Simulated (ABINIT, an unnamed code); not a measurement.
# Excitons of TePb (Fm-3m): kernels and approximations, part 2 of 3

How far does the k mesh set the exciton binding of TePb (Fm-3m)?

ABINIT 10.8.3 and the unnamed code; PBE and many-body steps on it, plane waves. Known limits of the many-body steps: not at the basis limit; model gap, bands may invert with spin-orbit coupling; mesh may overstate the screening; no spin-orbit coupling; coarse k mesh; bindings not settled in the k mesh.

So far. Step 5 (Excitons): The lowest state lies at 0.861 eV, 0.046 eV under the direct gap. Step 6 (Triplet (no exchange term)): The lowest triplet lies at 0.839 eV; without spin-orbit coupling triplets are dark, so no spectrum is read.

## Step 7: Beyond Tamm-Dancoff

Level of this step: Bethe-Salpeter equation on PBE with a scissors shift, plane waves, norm-conserving pseudopotentials (ABINIT).

Contents of run.abi:

```
acell 3*1.0 Angstrom
rprim 
  -0.000000000000 3.231000000000 3.231000000000
  3.231000000000 0.000000000000 3.231000000000
  3.231000000000 3.231000000000 0.000000000000
ntypat 2
znucl 52 82
natom 2
typat 1 2
xred 
  0.500000000000 0.500000000000 0.500000000000
  0.000000000000 0.000000000000 0.000000000000
pp_dirpath "pseudos"
pseudos "Te.upf, Pb.upf"
ecut 39
ngkpt 4 4 4
nshiftk 1
shiftk 0 0 0
kptopt 1
chksymbreak 0
istwfk *1
occopt 1
irdwfk 1
optdriver 99
bs_calctype 1
mbpt_sciss 0.168 eV
bs_loband 21
nband 26
bs_exchange_term 1
bs_coulomb_term 11
bs_coupling 1
bs_algorithm 1
bs_freq_mesh 0 5 0.05 eV
zcut 0.15 eV
ecuteps 4
ecutwfn 19.5
inclvkb 2
irdscr 1
indata_prefix "in"
outdata_prefix "out"
tmpdata_prefix "tmp"
```

Run with:

```bash
> OMP_NUM_THREADS=1 mpirun -n 8 abinit run.abi > log
```

Numbers of over 12 decimals in the logs are rounded to 6 here.

Log:

```text
.Version 10.8.3 of ABINIT. v10.8.2 released Aug 2026.

 Symmetries : space group Fm -3 m (#225); Bravais cF (face-center cubic)
[... echo of the input left out ...]
== DATASET  1 ==================================================================
-   mpi_nproc: 8, omp_nthreads: 1 (-1 if OMP is not activated)

--- !DatasetInfo
iteration_state: {dtset: 1, }
dimensions: {natom: 2, nkpt: 8, mband: 26, nsppol: 1, nspinor: 1, nspden: 1, mpw: 1893, }
cutoff_energies: {ecut:  19.5, pawecutdg:  -1.0, }
electrons: {nelect:   4.60000000E+01, charge:   0.00000000E+00, occopt:   1.00000000E+00, tsmear:   1.00000000E-02, }

 Exciton: Calculation of dielectric properties by solving the Bethe-Salpeter equation
 in frequency domain and reciprocal space on a transitions basis set.
 Based on a program developed by L. Reining, V. Olevano, F. Sottile,
 S. Albrecht, and G. Onida. Incorporated in ABINIT by M. Giantomassi.

.Using double precision arithmetic ; gwpc =  8

[... cell and pseudopotentials left out ...]
--------------------------------------------------------------------------------

 ==== K-mesh for the wavefunctions ====
 Number of points in the irreducible wedge :     8
[... list of points left out ...]
 Together with 48 symmetry operations and time-reversal symmetry
 yields    64 points in the full Brillouin Zone.

 ==== Q-mesh for the screening function ====
 Number of points in the irreducible wedge :     8
[... list of points left out ...]
 Together with 48 symmetry operations and time-reversal symmetry
 yields    64 points in the full Brillouin Zone.

 vcoul_init : cutoff-mode = AUXILIARY_FUNCTION
 q-points for optical limit:   1
     1)      0.000010    0.000020    0.000030
 setmesh: FFT mesh size selected  =    25x   25x   25
[...]
q = (  0.000000  1.122084  0.000000) [r.l.u.]
 q = (  0.000000  0.000000  1.122084) [r.l.u.]
 q = (  0.000000  0.971753  0.971753) [r.l.u.]
 q = (  0.971753  0.000000  0.971753) [r.l.u.]
 q = (  0.971753  0.971753  0.000000) [r.l.u.]
 Number of electrons calculated from density =   45.8229; Expected =   46.0000
 average of density, n =  0.100657
 r_s =    1.3336
 omega_plasma =   30.6040 [eV]

. Writing resonant excitonic Hamiltonian on file out_BSR; file size=   0.00 [Gb].
. Writing coupling excitonic Hamiltonian on file out_BSC; file size=   0.00 [Gb].
. Direct diagonalization of the full excitonic Hamiltonian, Matrix size= 1152
. Using LAPACK sequential version to solve FHv = ev with H positive definite.
 First excitonic eigenvalue:    0.86 [eV].
 Last  excitonic eigenvalue:   10.08 [eV].

 GW  direct gap       0.91  0.00 [eV]
 EXC direct gap       0.86  0.00 [eV]
 EXC binding energy   0.05  0.00 [eV]

 Excitonic eigenvalues up to the GW energy gap [eV]
577 (  0.86  0.00)
578 (  0.87  0.00)
579 (  0.87  0.00)
580 (  0.87  0.00)

 Macroscopic dielectric function:
 omega [eV] <KS_RPA_nlf>  <GW_RPA_nlf>  <BSE>
   0.0000  39.5601   0.0000  35.8355   0.0000  37.7229  -0.0000
   0.0500  39.6051   0.2937  35.8666   0.1974  37.7606   0.2414
   0.1000  39.7408   0.5949  35.9604   0.3981  37.8744   0.4874
[...]
0.4000  42.7385   3.1885  37.9921   1.9209  40.3616   2.4214
   0.4500  43.6789   3.9648  38.6269   2.2952  41.1461   2.9230

 Writing KS-RPA macroscopic dielectric function without local fields to file: out_RPA_NLF_MDF
 Writing GW-RPA macroscopic dielectric function without local fields to file: out_GW_NLF_MDF
 Writing EXC Macroscopic dielectric function to file: out_EXC_MDF

== END DATASET(S) ==============================================================
================================================================================

 -outvars: echo values of variables after computation  --------
           etotal      0.0000000000E+00
            nband          26
             nkpt           8
          spgroup         225
 [... the other variables as echoed above ...]

 Calculation completed.
```

Numbers from this step:

```yaml
direct_gap_of_the_transition_levels: 0.9070 eV
transitions_in_the_window: 576
lowest_state: 0.86 eV
binding_of_the_lowest_state_below_the_direct_gap: 0.04700 eV
coulomb_term_of_one_mesh_cell: 0.06513 eV
```

The binding is 0.72 times the screened Coulomb term of one mesh cell (0.07 eV), so it is not shown settled.

The lowest state lies at 0.860 eV, 0.047 eV under the direct gap.

The ε₂ has structure finer than the step of the table below, so its rows give means over 0.25 eV, whole bins alone (the curve runs from 0 to 5 eV). Peaks (eV: height): BSE 1.400: 73.0, 2.200: 56.6; no electron-hole interaction 1.450: 68.4, 2.250: 58.6; Kohn-Sham, no shift 1.300: 67.6, 2.100: 58.4.

Mean over the three Cartesian directions of q; broadening 0.15 eV; transition window only. Limits: finite bands, cutoff and mesh; no spin-orbit coupling; exciton not shown settled in the k mesh. ε₂ against photon energy; means over each step:

```
photon energy (eV)   BSE  no electron-hole interaction  Kohn-Sham, no shift
              0.25  1.35                          1.09                 1.70
              0.50  3.74                          2.87                 5.43
              0.75  11.3                          8.26                 13.2
              1.00  17.9                          14.6                 20.8
              1.25  44.9                          30.8                 56.3
              1.50  56.8                          57.5                 45.5
              1.75  46.0                          44.2                 38.1
              2.00  39.8                          36.8                 49.6
              2.25  52.8                          54.5                 48.0
              2.50  34.3                          42.8                 31.1
              2.75  20.8                          26.4                 24.4
              3.00  16.7                          23.0                 16.0
              3.25  10.3                          13.6                 10.7
              3.50  6.83                          9.47                 8.04
              3.75  6.09                          8.06                 6.57
              4.00  4.06                          5.46                 4.27
              4.25  2.41                          3.62                 2.14
              4.50  1.31                          1.75                 1.33
              4.75  1.05                          1.26                 1.23
```

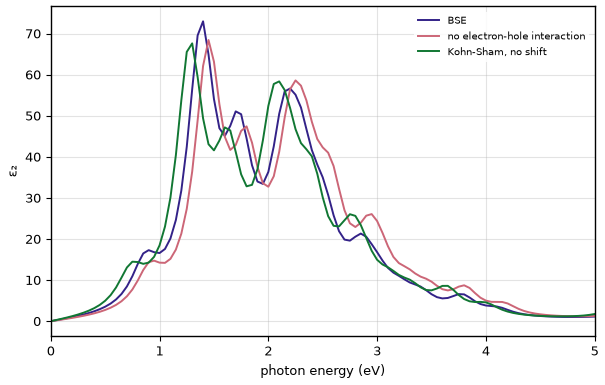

ε₂ against photon energy.

## Step 8: Dielectric constant by perturbation theory

This step: unnamed code; DFT, PBE, linear response to an electric field, plane waves, PAW.

The response to a uniform field gives ε∞, a yardstick for the screening that GW builds on its mesh.

Contents of input.yaml:

```yaml
crystal:
  lattice:
    - [0.0, 3.231, 3.231]
    - [3.231, 0.0, 3.231]
    - [3.231, 3.231, 0.0]
  atoms:
    - { symbol: Te, position: [0.5, 0.5, 0.5] }
    - { symbol: Pb, position: [0.0, 0.0, 0.0] }
kpoints:
  mp_grid: { grid: [6, 6, 6] }
hamiltonian:
  xc: pbe
scf:
  occupations: { method: fixed }
dielectric: {}
```

Run with:

```bash
> dft run input.yaml --threads 8 --pin off --max-ram 14745MiB --backend cpu --events-out ev --progress --plain --runs-dir out
```

Log:

```text
Engine: dft, x86_64-unknown-linux-gnu
Pseudopotentials: kind: paw
Pseudopotential: Te, paw, valence charge 16, recommended cutoff 420 eV (normal), Te.paw
Pseudopotential: Pb, paw, valence charge 14, recommended cutoff 420 eV (normal), Pb.paw
Functional definition: PBE
  parameter kappa = 0.804
  parameter beta = 0.066725
  exchange = pbe_x(kappa = kappa, mu = beta*pi^2/3)
  correlation = pbe_c(beta = beta)
[...]
site 0:
        -5.82664   -0.00000   -0.00000
         0.00000   -5.82664    0.00000
         0.00000   -0.00000   -5.82664
    site 1:
         5.82664    0.00000    0.00000
        -0.00000    5.82664   -0.00000
        -0.00000    0.00000    5.82664
  Z* charge neutrality: 8.994e-3 e pre-enforcement
  solved inside a basis spanned on kpoints, on 10×10×10 k-points, its susceptibility summed on 14×14×14: ε∞ is read to err by 1.5e-1, Z* by 5.8e-2 e (field_mesh: kpoints solves on kpoints); Z* is corrected for what the basis lacks
[key lines of the parts left out:]
SCF converged after 8 iterations
Free energy (F): -18887.165166 eV
Fermi energy:    8.705619 eV
```

Run time: 12 s. Hardware: 8 threads; peak memory 0.85 GiB; 81 s of CPU time.

The field response gives a mean ε∞ of 28.52, which the model screening below takes as its input.

## Step 9: Model screening

This step: ABINIT 10.8.3; Bethe-Salpeter equation on PBE with a scissors shift, plane waves, norm-conserving pseudopotentials.

Edit run.abi of step 7 so:

```diff
@@ -27,8 +27,8 @@
 bs_loband 21
-nband 26
+nband 27
 bs_exchange_term 1
-bs_coulomb_term 11
-bs_coupling 1
-bs_algorithm 1
-bs_freq_mesh 0 5 0.05 eV
+bs_coulomb_term 21
+bs_coupling 0
+bs_algorithm 2
+bs_freq_mesh 0 7 0.05 eV
 zcut 0.15 eV
@@ -37,3 +37,6 @@
 inclvkb 2
-irdscr 1
+mdf_epsinf 28.52
+irdden 1
+bs_haydock_niter 300
+bs_haydock_tol -0.02 0
 indata_prefix "in"
```

Run with:

```bash
> OMP_NUM_THREADS=1 mpirun -n 8 abinit run.abi > log
```

Log:

```text
.Version 10.8.3 of ABINIT. v10.8.2 released Aug 2026.

 Symmetries : space group Fm -3 m (#225); Bravais cF (face-center cubic)
[... echo of the input left out ...]
== DATASET  1 ==================================================================
-   mpi_nproc: 8, omp_nthreads: 1 (-1 if OMP is not activated)

--- !DatasetInfo
iteration_state: {dtset: 1, }
dimensions: {natom: 2, nkpt: 8, mband: 27, nsppol: 1, nspinor: 1, nspden: 1, mpw: 1893, }
cutoff_energies: {ecut:  19.5, pawecutdg:  -1.0, }
[...]
0.0500  40.0262   0.2938  36.2780   0.1975  38.4295   0.2433
   0.1000  40.1619   0.5951  36.3719   0.3984  38.5441   0.4916
[...]
0.4000  43.1610   3.1895  38.4047   1.9218  41.0503   2.4554
   0.4500  44.1017   3.9659  39.0399   2.2962  41.8408   2.9709

== END DATASET(S) ==============================================================
================================================================================

 -outvars: echo values of variables after computation  --------
           etotal      0.0000000000E+00
            nband          27
             nkpt           8
          spgroup         225
 [... the other variables as echoed above ...]

 Calculation completed.
```

Numbers from this step:

```
direct gap of the transition levels : 0.9070 eV
transitions in the window           : 768
Coulomb term of one mesh cell       : 0.08807 eV
```

The ε₂ has structure finer than the step of the table below, so its rows give means over 0.5 eV, whole bins alone (the curve runs from 0 to 6.95 eV). Peaks (eV: height): BSE 1.35: 70.7, 2.15: 55.4; no electron-hole interaction 1.45: 68.4, 2.25: 58.6; Kohn-Sham, no shift 1.30: 67.6, 2.10: 58.4.

Mean over the three Cartesian directions of q; broadening 0.15 eV; transition window only. Limits: finite bands, cutoff and mesh; no spin-orbit coupling; exciton not shown settled in the k mesh. The ε₂ by photon energy; means over each step:

```
photon energy (eV)   BSE  no electron-hole interaction  Kohn-Sham, no shift
               0.5  4.46                          3.25                 6.31
               1.0  20.4                          15.1                 26.4
               1.5  54.4                          49.8                 49.1
               2.0  43.8                          43.0                 46.5
               2.5  35.6                          42.6                 32.4
               3.0  18.0                          21.1                 17.0
               3.5  8.01                          9.78                 8.42
               4.0  4.97                          5.91                 4.13
               4.5  1.54                          1.96                 1.44
               5.0  1.45                          1.48                 2.19
               5.5  3.67                          4.11                 3.93
               6.0  3.07                          2.81                 3.59
               6.5  3.85                          4.15                 3.54
```

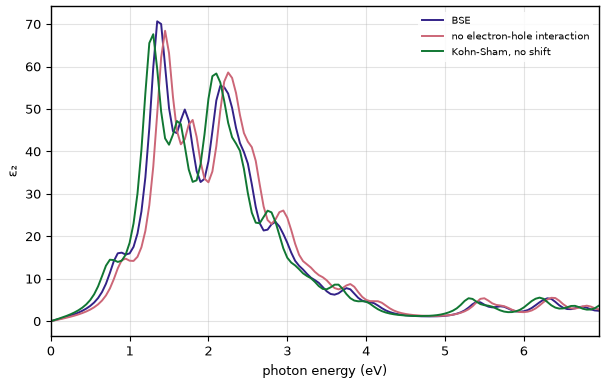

ε₂ against photon energy.

## Step 10: Empty states on the mesh, 6×6×6 mesh, 37 bands

This step: DFT, PBE, plane waves, norm-conserving pseudopotentials.

Contents of run.abi:

```
acell 3*1.0 Angstrom
rprim 
  -0.000000000000 3.231000000000 3.231000000000
  3.231000000000 0.000000000000 3.231000000000
  3.231000000000 3.231000000000 0.000000000000
ntypat 2
znucl 52 82
natom 2
typat 1 2
xred 
  0.500000000000 0.500000000000 0.500000000000
  0.000000000000 0.000000000000 0.000000000000
pp_dirpath "pseudos"
pseudos "Te.upf, Pb.upf"
ecut 39
ngkpt 6 6 6
nshiftk 1
shiftk 0.11 0.21 0.31
kptopt 3
chksymbreak 0
iscf -2
irdden 1
istwfk *1
nband 37
nbdbuf 4
tolwfr 1e-09
nstep 60
prtvol 0
indata_prefix "in"
outdata_prefix "out"
tmpdata_prefix "tmp"
```

Log:

```text
.Version 10.8.3 of ABINIT. v10.8.2 released Aug 2026.

 Symmetries : space group Fm -3 m (#225); Bravais cF (face-center cubic)
[... echo of the input left out ...]
== DATASET  1 ==================================================================
-   mpi_nproc: 8, omp_nthreads: 1 (-1 if OMP is not activated)

--- !DatasetInfo
iteration_state: {dtset: 1, }
dimensions: {natom: 2, nkpt: 216, mband: 37, nsppol: 1, nspinor: 1, nspden: 1, mpw: 5317, }
cutoff_energies: {ecut:  39.0, pawecutdg:  -1.0, }
[...]
-0.34877   -0.34876   -0.17541    0.05760    0.21522    0.21611    0.21891    0.40707
   0.41323    0.41545    0.47645    0.48163    0.48295    0.54290    0.54944    0.56386
   0.56969    0.92685    0.93275    0.93350    0.97527
 prteigrs : prtvol=0 or 1, do not print more k-points.

== END DATASET(S) ==============================================================
================================================================================

 -outvars: echo values of variables after computation  --------
            nband          37
             nkpt         216
          spgroup         225
 [... the other variables as echoed above ...]

 Calculation completed.
```

Numbers from this step:

```
gap                                                           : 0.9385 eV
k of the valence top                                          : -0.4817, -0.465, -0.4483
k of the conduction bottom                                    : -0.4817, -0.465, -0.4483
least direct gap                                              : 0.9385 eV
k points computed                                             : 216
lowest point of the top converged band, above the valence top : 8.377 eV
```

On this mesh the gap is 0.939 eV.

## Step 11: Denser, shifted k mesh (6×6×6)

This step: Bethe-Salpeter equation on PBE with a scissors shift, plane waves, norm-conserving pseudopotentials.

Edit run.abi of step 10 so:

```diff
@@ -20,10 +20,23 @@
 chksymbreak 0
-iscf -2
+istwfk *1
+occopt 1
+irdwfk 1
+optdriver 99
+bs_calctype 1
+mbpt_sciss 0.168 eV
+bs_loband 21
+nband 27
+bs_exchange_term 1
+bs_coulomb_term 21
+bs_coupling 0
+bs_algorithm 2
+bs_freq_mesh 0 7 0.05 eV
+zcut 0.15 eV
+ecuteps 3
+ecutwfn 19.5
+inclvkb 2
+mdf_epsinf 28.52
 irdden 1
-istwfk *1
-nband 37
-nbdbuf 4
-tolwfr 1e-09
-nstep 60
-prtvol 0
+bs_haydock_niter 300
+bs_haydock_tol -0.02 0
 indata_prefix "in"
```

Log:

```text
.Version 10.8.3 of ABINIT. v10.8.2 released Aug 2026.

 Symmetries : space group Fm -3 m (#225); Bravais cF (face-center cubic)
[... echo of the input left out ...]
== DATASET  1 ==================================================================
-   mpi_nproc: 8, omp_nthreads: 1 (-1 if OMP is not activated)

--- !DatasetInfo
iteration_state: {dtset: 1, }
dimensions: {natom: 2, nkpt: 216, mband: 27, nsppol: 1, nspinor: 1, nspden: 1, mpw: 1892, }
cutoff_energies: {ecut:  19.5, pawecutdg:  -1.0, }
[...]
0.0500  28.4175   0.1140  26.3028   0.0863  27.7088   0.1025
   0.1000  28.4727   0.2293  26.3449   0.1733  27.7587   0.2061
[...]
0.4000  29.6390   1.0325  27.2245   0.7588  28.8059   0.9124
   0.4500  29.9928   1.2048  27.4877   0.8770  29.1211   1.0583

== END DATASET(S) ==============================================================
================================================================================

 -outvars: echo values of variables after computation  --------
           etotal      0.0000000000E+00
            nband          27
             nkpt         216
          spgroup         225
 [... the other variables as echoed above ...]

 Calculation completed.
```

Numbers from this step:

| Property | Result |
| --- | --- |
| direct gap of the transition levels | 1.107 eV |
| transitions in the window | 2592 |
| Coulomb term of one mesh cell | 0.05872 eV |

Mean over the three Cartesian directions of q; broadening 0.15 eV; transition window only. Limits: finite bands, cutoff and mesh; no spin-orbit coupling; exciton not shown settled in the k mesh. Table of ε₂ by photon energy; read off at these points:

```
photon energy (eV)   BSE  no electron-hole interaction  Kohn-Sham, no shift
              0.00     0                             0                    0
              0.50  1.22                          1.01                 1.40
              1.00  5.55                          4.10                 6.77
              1.50  25.8                          16.9                 33.1
              2.00  67.4                          58.8                 61.3
              2.10  61.6                          63.0                 57.2
              2.50  35.0                          43.2                 33.7
              3.00  13.4                          17.1                 12.9
              3.50  7.17                          8.61                 7.70
              4.00  4.07                          4.94                 4.43
              4.50  3.03                          3.62                 3.15
              5.00  2.06                          2.31                 2.50
              5.50  2.75                          2.81                 3.21
              6.00  3.23                          3.20                 4.14
              6.50  3.99                          4.22                 4.53
```

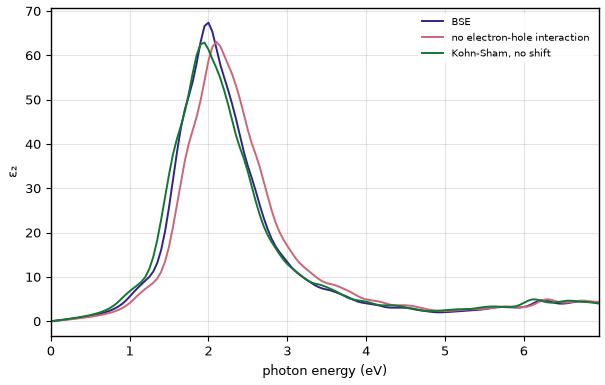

ε₂, plotted against photon energy.

(Part 2 of 3 ends here.)

[Paths, hosts, dates, memory and timing lines, banners, echoed tables and standing remarks are left out of the program output.]

[Logs are printed without paths, hosts, clocks, repeated set-up lines and the standing remarks that a program may print on its own settings, such as how far it seeks lower states.]

[Runs of the session that timed out or met a known fault of the program may be left out.]

[Hosts, paths, dates, database ids (printed as entryN), source tags and the programs' standing remarks are cut or masked in the printed files.]

[G0W0 gaps are taken among the corrected bands and points alone; a level outside them can change the order at an edge.]

[Where the unnamed code stands beside ABINIT at settings called matched, ABINIT's density can come from a denser mesh and the files from another edition; pairs whose starting gaps differed by over 0.03 eV were left out, so agreement reads better than it is.]
